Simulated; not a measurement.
Molecular dynamics of In$_{2}$H$_{2}$Cl$_{2}$F$_{2}$ (part 1 of 2)

The run: molecular dynamics of In$_{2}$H$_{2}$Cl$_{2}$F$_{2}$, SMILES [Cl][InH-]1[F+][InH-]([Cl])[F+]1. Method and program: RKS PBE-d3bjatm/def2-SVP.

The geometry comes from this level: PBE0-D4/def2-TZVP. Figures and captions count atoms from 1; the log counts them from 0 in places.

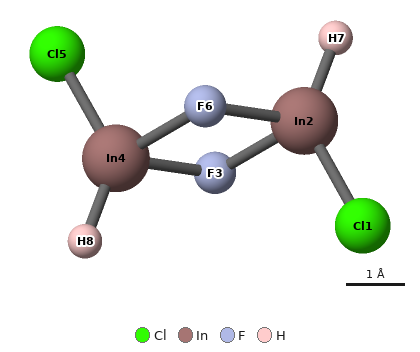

**Figure 1.** The structure as given in the input (ball-and-stick view, seen at a tilt; atoms are numbered from 1 in the order of the input). Sticks mark near contacts. Bond lengths as drawn: Cl–In 2.30 Å, F–In 2.12 Å and H–In 1.68 Å.

## The input
```yaml
crystal:
  periodic: [false, false, false]
  atoms:
    - {symbol: Cl, position_ang: [0.814071, -2.898954, 1.047605]}
    - {symbol: In, position_ang: [1.357285, -0.687054, 0.694808]}
    - {symbol: F, position_ang: [0.453116, -0.300579, -1.182124]}
    - {symbol: In, position_ang: [-1.357111, 0.687156, -0.693660]}
    - {symbol: Cl, position_ang: [-0.816914, 2.897931, -1.057480]}
    - {symbol: F, position_ang: [-0.451156, 0.304011, 1.183339]}
    - {symbol: H, position_ang: [2.719168, 0.263093, 0.975675]}
    - {symbol: H, position_ang: [-2.718468, -0.265615, -0.968162]}
basis:
  gaussian: {orbitals: def2-SVP}
hamiltonian: {xc: {name: PBE}, dispersion: d3bjatm}
md: {timestep: 2 fs, n_steps: 50, ensemble: nvt_nose_hoover, temperature: 700, initial_velocities: maxwell_boltzmann, seed: 429}
```

Hardware: 4 threads of Arm Neoverse V1, 23 GiB of memory available, shared host.

Run as:
```bash
dft run in.yaml --threads 4 --pin off --events-out ev --progress --plain --max-ram 11315MiB
```

## Log
```
Functional definition: PBE
  name "PBE"
  cite "Perdew, Burke & Ernzerhof, Phys. Rev. Lett. 77, 3865 (1996) doi:10.1103/PhysRevLett.77.3865"
  parent pbe
  parameter kappa = 0.804
  parameter beta = 0.06672455060314922
  exchange = pbe_x(kappa = kappa, mu = beta*pi^2/3)
  correlation = pbe_c(beta = beta)
1434 factors; their error is unknown
mean field evaluation 1: about -40831.8246 eV, gradient 5.4e1 eV
mean field evaluation 2: about -40811.4808 eV, gradient 1.2e2 eV
mean field evaluation 4: about -40836.9830 eV, gradient 5.1e0 eV
mean field evaluation 8: about -40837.0061 eV, gradient 1.1e-1 eV
mean field evaluation 16: about -40837.0062 eV, gradient 3.5e-5 eV
mean field -40837.00616979 eV, -1500.7322964229 hartree, gradient 3.5e-5 eV, S^2 0.000000; 0 other end points of the search recorded, 0 dependent functions left out
the calculation of the forces begins
reference -40837.00623095 eV, -1500.7322986704 hartree; 48, 48 occupied and 78, 78 virtual orbitals, 1434 factors
md step     0: t =     0.00 fs  T =   700.0 K  F+E_penalty+E_count = -40837.21601560 eV  E_kin = 0.542892 eV  conserved = -40836.67312361 eV  (26 SCF iters)
these checks for a lower state are left out or cut short: starts, cluster_reference, orbital_swaps, neighbouring_geometries, increment
1434 factors; their error is unknown
mean field -40836.94077364 eV, -1500.7298931586 hartree, gradient 1.2e-5 eV, S^2 0.000000; 0 other end points of the search recorded, 0 dependent functions left out
the calculation of the forces begins
reference -40836.94083469 eV, -1500.7298954022 hartree; 48, 48 occupied and 78, 78 virtual orbitals, 1434 factors
md step     1: t =     2.00 fs  T =   622.1 K  F+E_penalty+E_count = -40837.15152517 eV  E_kin = 0.482485 eV  conserved = -40836.66904539 eV  (29 SCF iters, 3 dispersion substeps)
[... from here on the SCF iterations and repeated set-up lines of each step are left out, up to the last step ...]
md step     2: t =     4.00 fs  T =   550.2 K  F+E_penalty+E_count = -40837.09486344 eV  E_kin = 0.426706 eV  conserved = -40836.66820717 eV  (29 SCF iters, 3 dispersion substeps)
md step     3: t =     6.00 fs  T =   498.1 K  F+E_penalty+E_count = -40837.05788690 eV  E_kin = 0.386274 eV  conserved = -40836.67177056 eV  (29 SCF iters, 3 dispersion substeps)
md step     4: t =     8.00 fs  T =   419.7 K  F+E_penalty+E_count = -40836.99635710 eV  E_kin = 0.325522 eV  conserved = -40836.67116957 eV  (29 SCF iters, 3 dispersion substeps)
md step     5: t =    10.00 fs  T =   320.5 K  F+E_penalty+E_count = -40836.91628278 eV  E_kin = 0.248558 eV  conserved = -40836.66829334 eV  (29 SCF iters, 3 dispersion substeps)
md step     6: t =    12.00 fs  T =   249.4 K  F+E_penalty+E_count = -40836.85949315 eV  E_kin = 0.193440 eV  conserved = -40836.66689631 eV  (29 SCF iters, 3 dispersion substeps)
md step     7: t =    14.00 fs  T =   233.8 K  F+E_penalty+E_count = -40836.84800210 eV  E_kin = 0.181354 eV  conserved = -40836.66782197 eV  (30 SCF iters, 3 dispersion substeps)
md step     8: t =    16.00 fs  T =   255.4 K  F+E_penalty+E_count = -40836.86706351 eV  E_kin = 0.198116 eV  conserved = -40836.67055958 eV  (29 SCF iters, 3 dispersion substeps)
md step     9: t =    18.00 fs  T =   268.5 K  F+E_penalty+E_count = -40836.87748793 eV  E_kin = 0.208233 eV  conserved = -40836.67144034 eV  (29 SCF iters, 3 dispersion substeps)
md step    10: t =    20.00 fs  T =   269.4 K  F+E_penalty+E_count = -40836.87324768 eV  E_kin = 0.208974 eV  conserved = -40836.66715352 eV  (29 SCF iters, 3 dispersion substeps)
md step    11: t =    22.00 fs  T =   321.6 K  F+E_penalty+E_count = -40836.91273389 eV  E_kin = 0.249452 eV  conserved = -40836.66704066 eV  (30 SCF iters, 3 dispersion substeps)
md step    12: t =    24.00 fs  T =   424.6 K  F+E_penalty+E_count = -40836.99634909 eV  E_kin = 0.329304 eV  conserved = -40836.67204261 eV  (29 SCF iters, 3 dispersion substeps)
md step    13: t =    26.00 fs  T =   502.4 K  F+E_penalty+E_count = -40837.05512035 eV  E_kin = 0.389626 eV  conserved = -40836.67214902 eV  (29 SCF iters, 3 dispersion substeps)
md step    14: t =    28.00 fs  T =   540.0 K  F+E_penalty+E_count = -40837.07975690 eV  E_kin = 0.418771 eV  conserved = -40836.66960643 eV  (29 SCF iters, 3 dispersion substeps)
md step    15: t =    30.00 fs  T =   576.9 K  F+E_penalty+E_count = -40837.10508224 eV  E_kin = 0.447456 eV  conserved = -40836.66844320 eV  (30 SCF iters, 3 dispersion substeps)
md step    16: t =    32.00 fs  T =   635.5 K  F+E_penalty+E_count = -40837.14909869 eV  E_kin = 0.492889 eV  conserved = -40836.66948926 eV  (30 SCF iters, 3 dispersion substeps)
md step    17: t =    34.00 fs  T =   694.5 K  F+E_penalty+E_count = -40837.19484834 eV  E_kin = 0.538656 eV  conserved = -40836.67222771 eV  (28 SCF iters, 3 dispersion substeps)
md step    18: t =    36.00 fs  T =   706.5 K  F+E_penalty+E_count = -40837.20199164 eV  E_kin = 0.547903 eV  conserved = -40836.67305053 eV  (29 SCF iters, 3 dispersion substeps)
md step    19: t =    38.00 fs  T =   665.0 K  F+E_penalty+E_count = -40837.16270123 eV  E_kin = 0.515755 eV  conserved = -40836.66879262 eV  (29 SCF iters, 3 dispersion substeps)
md step    20: t =    40.00 fs  T =   631.2 K  F+E_penalty+E_count = -40837.13303287 eV  E_kin = 0.489501 eV  conserved = -40836.66814228 eV  (28 SCF iters, 3 dispersion substeps)
md step    21: t =    42.00 fs  T =   614.9 K  F+E_penalty+E_count = -40837.12165354 eV  E_kin = 0.476873 eV  conserved = -40836.67210358 eV  (29 SCF iters, 3 dispersion substeps)
md step    22: t =    44.00 fs  T =   561.3 K  F+E_penalty+E_count = -40837.07700888 eV  E_kin = 0.435329 eV  conserved = -40836.67162907 eV  (29 SCF iters, 3 dispersion substeps)
md step    23: t =    46.00 fs  T =   470.4 K  F+E_penalty+E_count = -40837.00129332 eV  E_kin = 0.364862 eV  conserved = -40836.66876722 eV  (29 SCF iters, 3 dispersion substeps)
md step    24: t =    48.00 fs  T =   390.1 K  F+E_penalty+E_count = -40836.93537506 eV  E_kin = 0.302522 eV  conserved = -40836.66728170 eV  (29 SCF iters, 3 dispersion substeps)
md step    25: t =    50.00 fs  T =   349.2 K  F+E_penalty+E_count = -40836.90249863 eV  E_kin = 0.270830 eV  conserved = -40836.66801142 eV  (29 SCF iters, 3 dispersion substeps)
md step    26: t =    52.00 fs  T =   333.0 K  F+E_penalty+E_count = -40836.89064472 eV  E_kin = 0.258228 eV  conserved = -40836.67064744 eV  (29 SCF iters, 3 dispersion substeps)
md step    27: t =    54.00 fs  T =   296.2 K  F+E_penalty+E_count = -40836.86139740 eV  E_kin = 0.229717 eV  conserved = -40836.67177004 eV  (29 SCF iters, 3 dispersion substeps)
md step    28: t =    56.00 fs  T =   231.1 K  F+E_penalty+E_count = -40836.80488355 eV  E_kin = 0.179258 eV  conserved = -40836.66738176 eV  (29 SCF iters, 3 dispersion substeps)
md step    29: t =    58.00 fs  T =   205.9 K  F+E_penalty+E_count = -40836.78239251 eV  E_kin = 0.159649 eV  conserved = -40836.66598446 eV  (31 SCF iters, 3 dispersion substeps)
md step    30: t =    60.00 fs  T =   240.4 K  F+E_penalty+E_count = -40836.81219383 eV  E_kin = 0.186414 eV  conserved = -40836.67065149 eV  (31 SCF iters, 3 dispersion substeps)
md step    31: t =    62.00 fs  T =   267.5 K  F+E_penalty+E_count = -40836.83175647 eV  E_kin = 0.207485 eV  conserved = -40836.67112073 eV  (30 SCF iters, 3 dispersion substeps)
md step    32: t =    64.00 fs  T =   267.5 K  F+E_penalty+E_count = -40836.82691748 eV  E_kin = 0.207467 eV  conserved = -40836.66850644 eV  (29 SCF iters, 3 dispersion substeps)
md step    33: t =    66.00 fs  T =   280.1 K  F+E_penalty+E_count = -40836.83281403 eV  E_kin = 0.217253 eV  conserved = -40836.66700222 eV  (31 SCF iters, 3 dispersion substeps)
md step    34: t =    68.00 fs  T =   334.4 K  F+E_penalty+E_count = -40836.87282078 eV  E_kin = 0.259355 eV  conserved = -40836.66772370 eV  (30 SCF iters, 3 dispersion substeps)
md step    35: t =    70.00 fs  T =   416.0 K  F+E_penalty+E_count = -40836.93538795 eV  E_kin = 0.322647 eV  conserved = -40836.67059339 eV  (30 SCF iters, 3 dispersion substeps)
md step    36: t =    72.00 fs  T =   474.5 K  F+E_penalty+E_count = -40836.97820365 eV  E_kin = 0.368029 eV  conserved = -40836.67244470 eV  (29 SCF iters, 3 dispersion substeps)
md step    37: t =    74.00 fs  T =   488.2 K  F+E_penalty+E_count = -40836.98001674 eV  E_kin = 0.378626 eV  conserved = -40836.66857661 eV  (28 SCF iters, 3 dispersion substeps)
md step    38: t =    76.00 fs  T =   515.2 K  F+E_penalty+E_count = -40836.99392746 eV  E_kin = 0.399553 eV  conserved = -40836.66682385 eV  (30 SCF iters, 3 dispersion substeps)
md step    39: t =    78.00 fs  T =   577.7 K  F+E_penalty+E_count = -40837.04140742 eV  E_kin = 0.448046 eV  conserved = -40836.67168066 eV  (29 SCF iters, 3 dispersion substeps)
md step    40: t =    80.00 fs  T =   608.0 K  F+E_penalty+E_count = -40837.05906881 eV  E_kin = 0.471533 eV  conserved = -40836.67234078 eV  (29 SCF iters, 3 dispersion substeps)
md step    41: t =    82.00 fs  T =   584.6 K  F+E_penalty+E_count = -40837.03133192 eV  E_kin = 0.453366 eV  conserved = -40836.66939722 eV  (29 SCF iters, 3 dispersion substeps)
md step    42: t =    84.00 fs  T =   553.2 K  F+E_penalty+E_count = -40836.99857721 eV  E_kin = 0.429025 eV  conserved = -40836.66741129 eV  (29 SCF iters, 3 dispersion substeps)
md step    43: t =    86.00 fs  T =   552.5 K  F+E_penalty+E_count = -40836.99195308 eV  E_kin = 0.428459 eV  conserved = -40836.66771250 eV  (29 SCF iters, 3 dispersion substeps)
md step    44: t =    88.00 fs  T =   575.8 K  F+E_penalty+E_count = -40837.00625964 eV  E_kin = 0.446573 eV  conserved = -40836.67050920 eV  (29 SCF iters, 3 dispersion substeps)
md step    45: t =    90.00 fs  T =   572.9 K  F+E_penalty+E_count = -40836.99950933 eV  E_kin = 0.444338 eV  conserved = -40836.67282180 eV  (29 SCF iters, 3 dispersion substeps)
md step    46: t =    92.00 fs  T =   515.4 K  F+E_penalty+E_count = -40836.94421864 eV  E_kin = 0.399740 eV  conserved = -40836.66869719 eV  (29 SCF iters, 3 dispersion substeps)
md step    47: t =    94.00 fs  T =   469.9 K  F+E_penalty+E_count = -40836.89948822 eV  E_kin = 0.364400 eV  conserved = -40836.66536077 eV  (30 SCF iters, 3 dispersion substeps)
md step    48: t =    96.00 fs  T =   481.8 K  F+E_penalty+E_count = -40836.90788960 eV  E_kin = 0.373702 eV  conserved = -40836.67042546 eV  (29 SCF iters, 3 dispersion substeps)
md step    49: t =    98.00 fs  T =   483.0 K  F+E_penalty+E_count = -40836.90398263 eV  E_kin = 0.374559 eV  conserved = -40836.67182369 eV  (28 SCF iters, 3 dispersion substeps)
these checks for a lower state are left out or cut short: starts, cluster_reference, orbital_swaps, neighbouring_geometries, increment
1434 factors; their error is unknown
mean field -40836.65471092 eV, -1500.7193805477 hartree, gradient 1.3e-5 eV, S^2 0.000000; 0 other end points of the search recorded, 0 dependent functions left out
the calculation of the forces begins
reference -40836.65477199 eV, -1500.7193827917 hartree; 48, 48 occupied and 78, 78 virtual orbitals, 1434 factors
1434 factors; their error is unknown
mean field evaluation 416: about -40836.7065 eV, gradient 7.2e-2 eV
mean field -40836.65471092 eV, -1500.7193805477 hartree, gradient 1.3e-5 eV, S^2 0.000000; 1 other end points of the search recorded, 0 dependent functions left out
the calculation of the forces begins
reference -40836.65477198 eV, -1500.7193827917 hartree; 48, 48 occupied and 78, 78 virtual orbitals, 1434 factors
md step    50: t =   100.00 fs  T =   437.6 K  F+E_penalty+E_count = -40836.85972973 eV  E_kin = 0.339354 eV  conserved = -40836.66876067 eV  (28 SCF iters, 3 dispersion substeps)
```

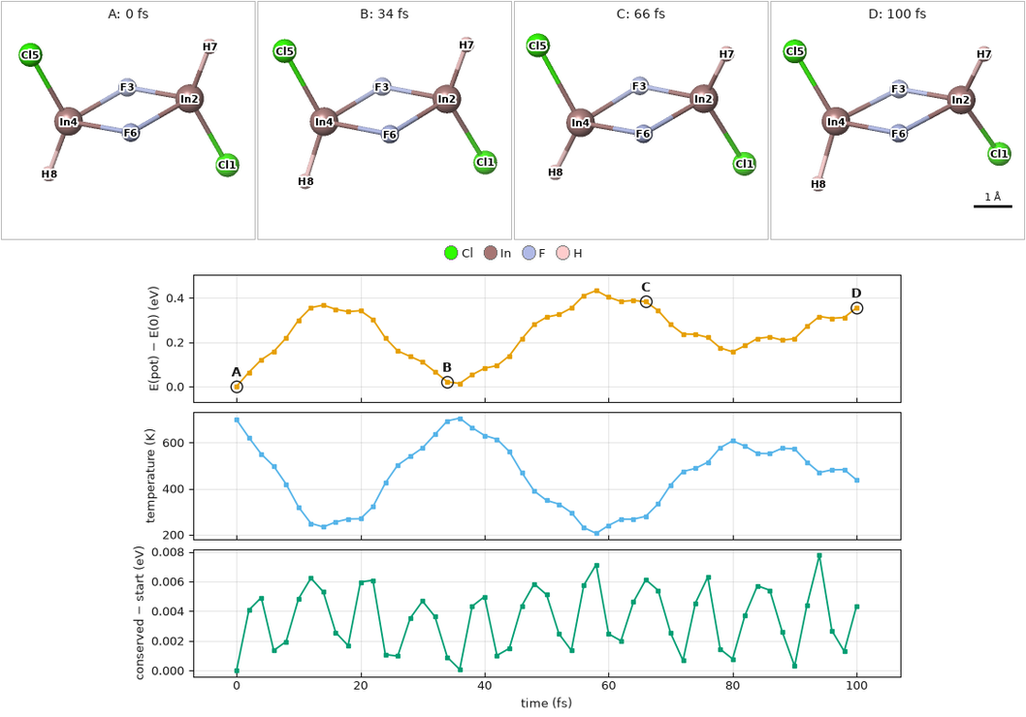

**Figure 2.** Frames of the molecular dynamics (ball-and-stick, seen at a tilt) above the curves, on which the letters mark them. The trajectory kept here has 51 frames over 100 fs. The temperature starts at 700 K, ranges from 206 to 706 K and averages 427 K over the second half. The potential energy ends 0.356 eV above its first value. The conserved quantity stays within 0.0078 eV. After an unweighted best fit of the last frame on the first, the root-mean-square displacement is 0.34 Å.

```
Total energy: -40836.85979080 eV, -1500.7269170940 hartree
Atom 0 at     1.034773    -2.969012     0.724750 Å, force    -0.313901    -1.816922     0.060648 eV/Å
Atom 1 at     1.341230    -0.745583     0.795513 Å, force     0.616266     1.760228     1.101153 eV/Å
Atom 2 at     0.445380    -0.263173    -0.971946 Å, force    -0.257504     0.127647    -1.571907 eV/Å
Atom 3 at    -1.398861     0.784452    -0.628442 Å, force    -1.225656    -1.673888     0.784423 eV/Å
Atom 4 at    -0.802235     2.797935    -1.448501 Å, force     0.410676     1.411704    -0.542915 eV/Å
Atom 5 at    -0.516542     0.341860     1.249887 Å, force     0.249069    -0.047534     0.563130 eV/Å
Atom 6 at     2.635571     0.205976     1.416963 Å, force    -0.136256    -0.057765    -0.093026 eV/Å
Atom 7 at    -2.950428    -0.062174    -0.418884 Å, force     0.657305     0.296530    -0.301505 eV/Å
Dipole moment:    -0.033334     0.048244     0.037109 e Å
```

## Trajectory as extended XYZ (Å, eV, eV/Å), 25 of the 51 frames kept, from step=0 to step=50
```
8
Properties=species:S:1:pos:R:3:forces:R:3 step=0 time_fs=0.0 energy=-40837.21602 temperature=700.0
Cl    0.8141   -2.8990    1.0476   -0.1557  -0.6853   0.1156
In    1.3573   -0.6871    0.6948    0.4108   0.2624   0.0913
F     0.4531   -0.3006   -1.1821    0.1930  -0.1287  -0.5079
In   -1.3571    0.6872   -0.6937   -0.4094  -0.2634  -0.0904
Cl   -0.8169    2.8979   -1.0575    0.1542   0.6860  -0.1163
F    -0.4512    0.3040    1.1833   -0.1928   0.1296   0.5071
H     2.7192    0.2631    0.9757    0.2336   0.1584   0.0489
H    -2.7185   -0.2656   -0.9682   -0.2336  -0.1590  -0.0483
8
Properties=species:S:1:pos:R:3:forces:R:3 step=2 time_fs=4.0 energy=-40837.09486 temperature=550.2
Cl    0.8290   -2.8806    1.0278   -0.2823  -1.2477   0.2086
In    1.3518   -0.6944    0.6996    1.0236   0.9955   0.2472
F     0.4404   -0.2858   -1.1494    0.2875  -0.2127  -0.8955
In   -1.3550    0.6938   -0.6953   -0.1674  -0.1511   0.2321
Cl   -0.8183    2.8769   -1.0721    0.2641   1.0635  -0.2273
F    -0.4461    0.2962    1.1880   -0.1915   0.1916   0.5917
H     2.7617    0.2629    0.9302   -0.1346  -0.0823   0.0088
H    -2.7106   -0.2211   -0.7732   -0.7992  -0.5568  -0.1658
8
Properties=species:S:1:pos:R:3:forces:R:3 step=4 time_fs=8.0 energy=-40836.99636 temperature=419.7
Cl    0.8428   -2.8677    1.0089   -0.3893  -1.7331   0.2780
In    1.3476   -0.7004    0.7047    1.3607   1.5056   0.3312
F     0.4301   -0.2728   -1.1240    0.3494  -0.2925  -1.1933
In   -1.3533    0.7001   -0.6966   -1.4491  -1.1326   0.5464
Cl   -0.8185    2.8606   -1.0878    0.3280   1.4055  -0.3409
F    -0.4426    0.2900    1.1974   -0.2048   0.2369   0.5916
H     2.7861    0.2520    0.8868   -0.2818  -0.1612   0.0206
H    -2.8047   -0.2481   -0.6035    0.2868   0.1714  -0.2336
```

Run time: the run behind this (8 atoms in its input) needed 85 s (wall time) on 4 threads of Arm Neoverse V1. The machine was shared, and the program was a development build.
